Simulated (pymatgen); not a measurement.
# X-ray and neutron powder patterns of LiMoO₂

LiMoO₂ in the monoclinic space group C2/m, a = 10.522 Å, b = 3.111 Å, c = 4.997 Å and β = 98.9° (computed by DFT). The two patterns below are simulations from the same structure, for Co Kα radiation (1.7903 Å) and neutrons of 1.622 Å (without magnetic scattering). The axis Q = 4π sin θ/λ doesn’t depend on the wavelength, so lines of the same planes stand at the same place.

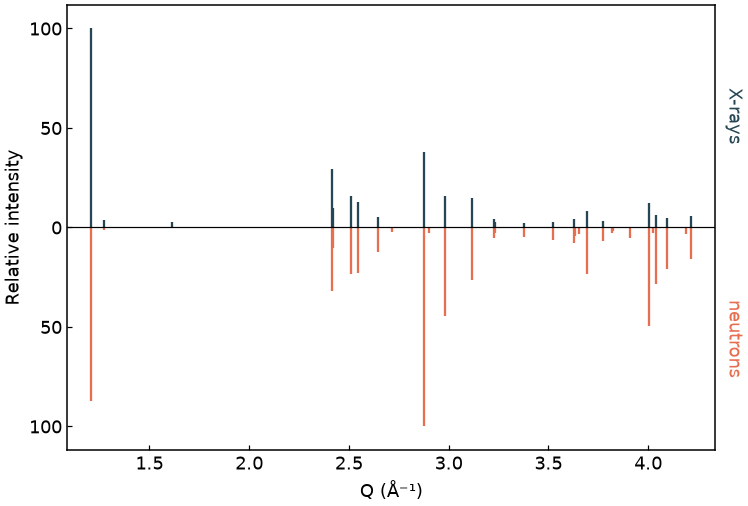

In the range that both cover, (200) (d = 5.197 Å) is the strongest line with X-rays and (311̄) (d = 2.185 Å) with neutrons. (311̄) goes from 38 % with X-rays to 100 % with neutrons. X-rays scatter from electrons, so Mo with 42 of them outweighs Li with 3, and the atoms' scattering falls off towards high Q. Neutrons scatter from nuclei, without such a fall-off, and with scattering lengths that have nothing to do with the number of electrons: 6.7 fm for Mo, 5.8 fm for O and −1.9 fm for Li. The negative sign of Li means a phase opposite to that of the other nuclei. The X-ray pattern was computed with the atoms at rest, the neutron pattern with B factors of 0.3 to 0.6 Å². Both patterns are scaled to their strongest line in the range shown; lines under about 2 % are missing. The structure is taken as given: this run doesn't tell whether it is the form that the compound takes at room conditions.

Wall times of the underlying runs (pymatgen, LiMoO2), all on 1 thread of Arm Neoverse V2, shared host:

| run | wall time |
| --- | --- |
| X-ray powder pattern | 1.2 s |
| neutron powder pattern | 1.2 s |
